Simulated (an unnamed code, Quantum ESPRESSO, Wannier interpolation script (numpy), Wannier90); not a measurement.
# Spin Hall response of ZrN, part 2 of 3

Wanted: a Wannier model of ZrN with spin–orbit coupling and its spin Hall conductivity.

Quantum ESPRESSO and Wannier90; PBE, plane waves, spinors with spin–orbit coupling; Wannier interpolation.

So far. Step 2 (The state with spin–orbit coupling): The run, held to time reversal, converged; its Fermi energy lies at 17.62 eV on this program's zero.

The database entry behind the starting cell differs from later determinations by our own check (an axis about 0.5 % long against later determinations), so it need not match the best structure at ambient conditions.

**6. Wannier90**

Level of this step: PBE plane-wave DFT on spinors with spin-orbit coupling, PseudoDojo norm-conserving fully relativistic potentials; Wannier functions (Wannier90).

The subspace is chosen for smoothness across the zone with the frozen states kept; with no localisation steps the functions are the projections of the trial orbitals on that subspace.

Input file w.win:

```
num_wann = 20
num_bands = 32
exclude_bands = 1-8
dis_win_max = 40.02
dis_froz_max = 20.3
dis_num_iter = 40
dis_conv_tol = 1e-7
dis_mix_ratio = 0.8
num_iter = 0
conv_tol = 1e-6
conv_window = 4
num_print_cycles = 50
guiding_centres = true
spinors = true
spn_formatted = true
write_u_matrices = true
begin projections
f=0.500000,0.500000,0.500000:s;d
f=0.000000,0.000000,0.000000:s;p
end projections
begin unit_cell_cart
ang
 0.00000000 2.30000000 2.30000000
 2.30000000 0.00000000 2.30000000
 2.30000000 2.30000000 0.00000000
end unit_cell_cart
begin atoms_frac
Zr 0.50000000 0.50000000 0.50000000
N 0.00000000 0.00000000 0.00000000
end atoms_frac
mp_grid = 5 5 5
begin kpoints
 0.0000000000 0.0000000000 0.0000000000
 0.0000000000 0.0000000000 0.2000000000
 0.0000000000 0.0000000000 0.4000000000
 ... (the rest of the uniform mesh)
end kpoints
```

Launch:

```bash
$ OMP_NUM_THREADS=1 mpirun -n 2 wannier90.x w > wannier90.out
```

The program printed:

```text
[excerpt: banners, tables of k-points and intermediate centres left out]
                                    SYSTEM
                                    ------
                              Lattice Vectors (Ang)
                    a_1     0.000000   2.300000   2.300000
                    a_2     2.300000   0.000000   2.300000
                    a_3     2.300000   2.300000   0.000000
                   Unit Cell Volume:      24.33400  (Ang^3)
                        Reciprocal-Space Vectors (Ang^-1)
                    b_1    -1.365910   1.365910   1.365910
                    b_2     1.365910  -1.365910   1.365910
                    b_3     1.365910   1.365910  -1.365910
 *----------------------------------------------------------------------------*
 |   Site       Fractional Coordinate          Cartesian Coordinate (Ang)     |
 +----------------------------------------------------------------------------+
 | zr   1   0.50000   0.50000   0.50000   |    2.30000   2.30000   2.30000    |
 | n    1   0.00000   0.00000   0.00000   |    0.00000   0.00000   0.00000    |
 *----------------------------------------------------------------------------*
                                ------------
                                K-POINT GRID
                                ------------
             Grid size =  5 x  5 x  5      Total points =  125
 *---------------------------------- MAIN ------------------------------------*
 |  Number of Wannier Functions               :                20             |
 |  Number of Objective Wannier Functions     :                20             |
 |  Number of input Bloch states              :                32             |
[... cut ...]
[... further iterations ...]
             <<<      Delta < 1.000E-07  over  3 iterations     >>>
             <<< Disentanglement convergence criteria satisfied >>>
        Final Omega_I    22.48126327 (Ang^2)
 +----------------------------------------------------------------------------+
 Writing checkpoint file w.chk... done
 *------------------------------- WANNIERISE ---------------------------------*
[... further iterations ...]
 | Iter  Delta Spread     RMS Gradient      Spread (Ang^2)            |<-- CONV
 +--------------------------------------------------------------------+<-- CONV
 Initial State
      0     0.263E+02     0.0000000000       26.2882209655             <-- CONV
 Final State
  WF centre and spread    1  (  2.300000,  2.300000,  2.300000 )     2.84431379
  WF centre and spread    2  (  2.300000,  2.300000,  2.300000 )     2.84431379
  WF centre and spread    3  (  2.300000,  2.300000,  2.300000 )     1.06011560
  WF centre and spread    4  (  2.300000,  2.300000,  2.300000 )     1.06011560
  WF centre and spread    5  (  2.300000,  2.300000,  2.300000 )     1.64094587
  WF centre and spread    6  (  2.300000,  2.300000,  2.300000 )     1.64094587
  WF centre and spread    7  (  2.300000,  2.300000,  2.300000 )     1.64094587
  WF centre and spread    8  (  2.300000,  2.300000,  2.300000 )     1.64094587
  WF centre and spread    9  (  2.300000,  2.300000,  2.300000 )     1.06011564
  WF centre and spread   10  (  2.300000,  2.300000,  2.300000 )     1.06011564
  WF centre and spread   11  (  2.300000,  2.300000,  2.300000 )     1.64094328
  WF centre and spread   12  (  2.300000,  2.300000,  2.300000 )     1.64094328
  WF centre and spread   13  ( -0.000000,  0.000000,  0.000000 )     0.76888819
  WF centre and spread   14  ( -0.000000,  0.000000, -0.000000 )     0.76888819
  WF centre and spread   15  (  0.000000, -0.000000,  0.000000 )     0.82928065
  WF centre and spread   16  (  0.000000, -0.000000,  0.000000 )     0.82928066
  WF centre and spread   17  ( -0.000000, -0.000000, -0.000000 )     0.82928079
  WF centre and spread   18  ( -0.000000, -0.000000,  0.000000 )     0.82928079
  WF centre and spread   19  (  0.000000,  0.000000, -0.000000 )     0.82928079
  WF centre and spread   20  (  0.000000,  0.000000,  0.000000 )     0.82928079
  Sum of centres and spreads ( 27.600000, 27.600000, 27.600000 )    26.28822097
         Spreads (Ang^2)       Omega I      =    22.481263274
        ================       Omega D      =     0.000087754
                               Omega OD     =     3.806869937
    Final Spread (Ang^2)       Omega Total  =    26.288220965
 Writing checkpoint file w.chk... done
 *---------------------------------------------------------------------------*
 |                               PLOTTING                                    |
 *---------------------------------------------------------------------------*
 All done: wannier90 exiting
```

Read from the output:

```
gauge-invariant spread : 22.48 Å²
diagonal spread        : 8.78e-5 Å²
off-diagonal spread    : 3.807 Å²
total spread           : 26.29 Å²
```

**7. Check of the interpolation**

Before any sum the model is held against the path.

Input file w.win:

```
(the same file with)
geninterp = true
```

Launch:

```bash
$ OMP_NUM_THREADS=1 postw90.x w > geninterp.out
```

The program printed:

```text
[excerpt: banners, tables of k-points and intermediate centres left out]
                                    SYSTEM
                                    ------
                              Lattice Vectors (Ang)
                    a_1     0.000000   2.300000   2.300000
                    a_2     2.300000   0.000000   2.300000
                    a_3     2.300000   2.300000   0.000000
                   Unit Cell Volume:      24.33400  (Ang^3)
                        Reciprocal-Space Vectors (Ang^-1)
                    b_1    -1.365910   1.365910   1.365910
                    b_2     1.365910  -1.365910   1.365910
                    b_3     1.365910   1.365910  -1.365910
 *----------------------------------------------------------------------------*
 |   Site       Fractional Coordinate          Cartesian Coordinate (Ang)     |
 +----------------------------------------------------------------------------+
 | zr   1   0.50000   0.50000   0.50000   |    2.30000   2.30000   2.30000    |
 | n    1   0.00000   0.00000   0.00000   |    0.00000   0.00000   0.00000    |
 *----------------------------------------------------------------------------*
 *-------------------------------- POSTW90 -----------------------------------*
 |  Number of Wannier Functions               :                20             |
 |  Number of electrons per state             :                 1             |
 |  Scissor shift applied to conduction bands :             0.000             |
 |  Number of valence bands                   :       not defined             |
 |  Fermi energy (eV)                         :             0.000             |
 |  Output verbosity (1=low, 5=high)          :                 1             |
 |  Timing Level (1=low, 5=high)              :                 1             |
[... cut ...]
 |  Global interpolation k-points defined     :                 F             |
 *----------------------------------------------------------------------------*
 *----------------------------------------------------------------------------*
 *------------------------Generic Band Interpolation--------------------------*
 |  Compute Properties at given k-points      :                 T             |
 |  Calculate band gradients                  :                 F             |
 |  Write data into a single file             :                 T             |
 *----------------------------------------------------------------------------*
 *---------------------------------- K-MESH ----------------------------------*
 +----------------------------------------------------------------------------+
 |                    Distance to Nearest-Neighbour Shells                    |
 |                    ------------------------------------                    |
 |          Shell             Distance (Ang^-1)          Multiplicity         |
 |          -----             -----------------          ------------         |
 +----------------------------------------------------------------------------+
 | The b-vectors are chosen automatically                                     |
 | The following shells are used:                       1                     |
 +----------------------------------------------------------------------------+
 |                        Shell   # Nearest-Neighbours                        |
 |                        -----   --------------------                        |
 |                          1               8                                 |
 +----------------------------------------------------------------------------+
 | Completeness relation is fully satisfied [Eq. (B1), PRB 56, 12847 (1997)]  |
 +----------------------------------------------------------------------------+
 |                  b_k Vectors (Ang^-1) and Weights (Ang^2)                  |
 |                  ----------------------------------------                  |
 |            No.         b_k(x)      b_k(y)      b_k(z)        w_b           |
 |            ---        --------------------------------     --------        |
 +----------------------------------------------------------------------------+
 |                           b_k Directions (Ang^-1)                          |
 |                           -----------------------                          |
 |            No.           x           y           z                         |
 |            ---        --------------------------------                     |
 +----------------------------------------------------------------------------+
 Reading restart information from file w.chk :
 written on   at 19:46:27 ... done
 *---------------------------------------------------------------------------*
 |                      Generic Band Interpolation routines                  |
 *---------------------------------------------------------------------------*
 |                                All done.                                  |
 *---------------------------------------------------------------------------*
 *===========================================================================*
 *===========================================================================*
 All done: postw90 exiting
```

Wannier model against the run's bands. Electronic bands along the path, in eV, zero at the Fermi level; # counts the bands kept:

```
point     #7     #8     #9    #10    #11    #12   #15   #16
    Γ  -0.42  -0.42  -0.42  -0.42  -0.35  -0.35  1.57  1.57
    X  -3.07  -3.07   3.33   3.33   4.26   4.26  4.85  4.85
    U  -0.69  -0.69   3.41   3.41   3.71   3.71  5.75  5.75
    K  -0.69  -0.69   3.41   3.41   3.71   3.71  5.75  5.75
    Γ  -0.42  -0.42  -0.42  -0.42  -0.35  -0.35  1.57  1.57
    L   2.54   2.54   2.83   2.83   2.86   2.86  7.57  7.57
```

The same for DFT:

```
point     #7     #8     #9    #10    #11    #12   #15   #16
    Γ  -0.42  -0.42  -0.42  -0.42  -0.35  -0.35  1.57  1.57
    X  -3.10  -3.10   3.32   3.32   4.39   4.39  4.86  4.86
    U  -0.70  -0.70   3.35   3.35   3.61   3.61  5.66  5.66
    K  -0.70  -0.70   3.35   3.35   3.61   3.61  5.66  5.66
    Γ  -0.42  -0.42  -0.42  -0.42  -0.35  -0.35  1.57  1.57
    L   2.94   2.94   3.01   3.01   3.07   3.07  7.58  7.58
```

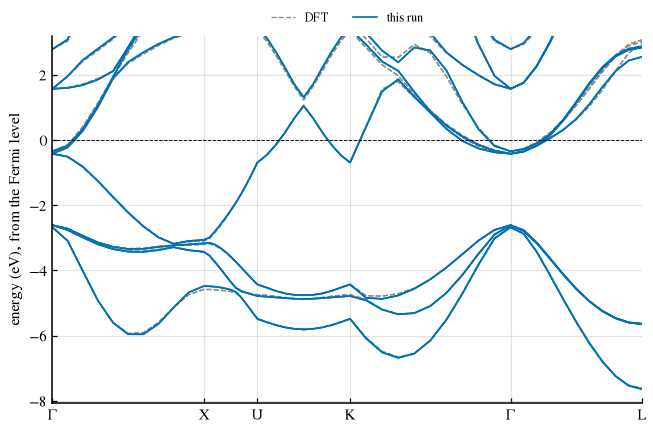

Electronic bands along the path; dashed: DFT.

Read from the output:

```
miss along the path near the Fermi energy, r.m.s.  : 0.0341 eV
miss along the path near the Fermi energy, largest : 0.1081 eV
```

**8. Sums over the zone**

Now the model is summed over the zone. Several meshes show the convergence; the finer ones use the symmetry of the state to skip equivalent points.

A script takes Wannier90's subspace and gauge as they are, with no iterations of its own, and reads the exact spin matrices. Pairs of states closer than 0.02 eV are damped in the spin and orbital sums (the key broadening serves the optics alone). Meshes are rounded to multiples of the Wannier mesh, and the results are averaged over the point group, which imposes its zeros and equalities. 

Input file berry.in:

```
seed = w
model = wannier90
reduce_mesh = true
fermi_energy = 17.62029
temperature = 300
threads = 2
electrons = 9
meshes = 35 35 35  80 80 80  120 120 120
outer_window = 1.19 40.02
frozen_window = 1.19 20.3
broadening = 0.1
```

Launch:

```bash
$ python berry.py berry.in
```

The program printed:

```text
Wannier interpolation of Berry-phase quantities

 bands 32, functions 20, k-points 125 (5 5 5), neighbours 8
 states in the outer window: 26 to 30; frozen: 10 to 18
 subspace: Omega_I = 22.4813 A^2 [...]; least singular value of the projections 1.68e-01; [...]; share on the trial orbitals 0.9787
 total spread 26.2882 A^2
   n      centre (A)                     spread (A^2)
   1    2.3000    2.3000    2.3000     2.8443
   2    2.3000    2.3000    2.3000     2.8443
   3    2.3000    2.3000    2.3000     1.0601
   4    2.3000    2.3000    2.3000     1.0601
   5    2.3000    2.3000    2.3000     1.6409
   6    2.3000    2.3000    2.3000     1.6409
[...]
sums are averaged over 96 operations of the point group (48 with time reversal)
 Fermi level of the model for 9 electrons at 300 K: 17.6182 eV (-2 meV from the typed one)
 model ready after 4 s

 anomalous Hall conductivity at the Fermi level (S/cm)
   mesh            T = 0: yz          zx          xy    |  T: yz          zx          xy       seconds   points summed
   35   35   35          0.0         0.0         0.0  |         0.0         0.0         0.0      15.4     42875
   80   80   80          0.0         0.0         0.0  |         0.0         0.0         0.0       6.7     18125
  120  120  120          0.0         0.0         0.0  |         0.0         0.0         0.0      18.5     51625
 mesh 35 35 35: spin Hall z:xy x:yz y:zx     -71.8     -71.8     -71.8; orbital     693.6     693.6     693.6; Nernst   0.000   0.000   0.000
 mesh 80 80 80: spin Hall z:xy x:yz y:zx    -109.0    -109.0    -109.0; orbital     736.0     736.0     736.0; Nernst   0.000   0.000   0.000
 mesh 120 120 120: spin Hall z:xy x:yz y:zx     -89.5     -89.5     -89.5; orbital     710.6     710.6     710.6; Nernst   0.000   0.000   0.000
 largest part removed by the averaging on the shifted mesh 35 35 35 (noise of model and mesh): ahc 0, shc 22, ohc 193

 at the Fermi level, T = 300 K: states below 9.000, density of states 0.664 /eV a cell
[...]
plasma energies xx yy zz (eV):    8.714    8.714    8.714
[...]
spin Hall conductivity ((hbar/e) S/cm); rows current, columns field
   x         0.0        0.0        0.0
             0.0        0.0      -89.5
             0.0       89.5        0.0
   y         0.0        0.0       89.5
             0.0        0.0        0.0
           -89.5        0.0        0.0
   z         0.0      -89.5        0.0
            89.5        0.0        0.0
             0.0        0.0        0.0
 orbital (atom-centred) Hall conductivity ((hbar/e) S/cm); rows current, columns field
   x         0.0        0.0        0.0
             0.0        0.0      710.6
             0.0     -710.6        0.0
   y         0.0        0.0     -710.6
             0.0        0.0        0.0
           710.6        0.0        0.0
   z         0.0      710.6        0.0
          -710.6        0.0        0.0
             0.0        0.0        0.0
[...]
done after 45 s
```

Wall time 45 s (2 threads); peak memory 0.23 GiB; 89 s of CPU time.

The model follows the run's bands within 1.5 eV of the Fermi energy to 34 meV r.m.s. and 108 meV at worst, inside the 50 and 400 meV that were set as limits.

On the meshes from coarse to fine the spin Hall component z:xy at 300 K reads -72, -109 and -90 (hbar/e) S/cm. The last step changes it by about 22 %, so the sum is not converged.

T = 300 K, mesh [120, 120, 120]. Table of spin Hall conductivity, z:xy = x:yz = y:zx by shift of the Fermi energy, zero at the neutral filling:

```
shift of the Fermi energy (eV)  spin Hall conductivity, z:xy = x:yz = y:zx ((hbar/e) S/cm)
                          -1.4                                                       -10.9
                          -1.2                                                       -10.4
                          -1.0                                                       -10.3
                          -0.8                                                       -10.5
                          -0.6                                                         -11
                          -0.4                                                         2.1
                          -0.2                                                        -7.9
                           0.0                                                       -89.5
                           0.2                                                        -108
                           0.4                                                        -100
                           0.6                                                       -90.9
                           0.8                                                       -74.2
                           1.0                                                       -53.8
                           1.2                                                       -74.3
                           1.4                                                       -80.2
```

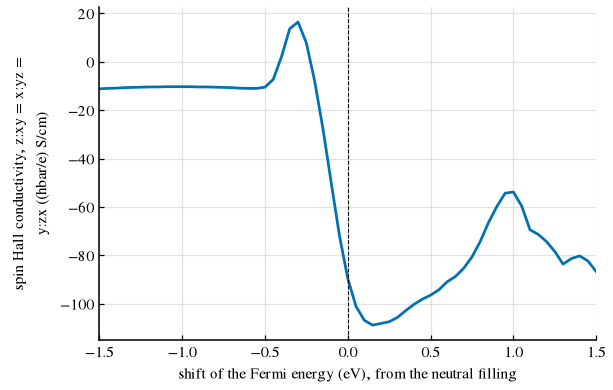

Spin Hall conductivity, z:xy = x:yz = y:zx against shift of the Fermi energy.

[end of part 2 of 3]

[Logs and program files are shortened in this print: banners, set-up blocks, solver, clock and traceback lines can be left out without a mark of their own.]

[Logs are printed without paths, hosts, clocks, repeated set-up lines and the standing remarks that a program may print on its own settings, such as how far it seeks lower states.]

[Hosts, paths, dates, database ids (printed as entryN), source tags and the programs' standing remarks are cut or masked in the printed files.]

[Where a cell is said to come from a database of computed structures, the database is the Materials Project.]

[Lattice constants of own cells that a recipe calls measured were typed without a cited source.]

[This study's Quantum ESPRESSO runs used version 7.5.]
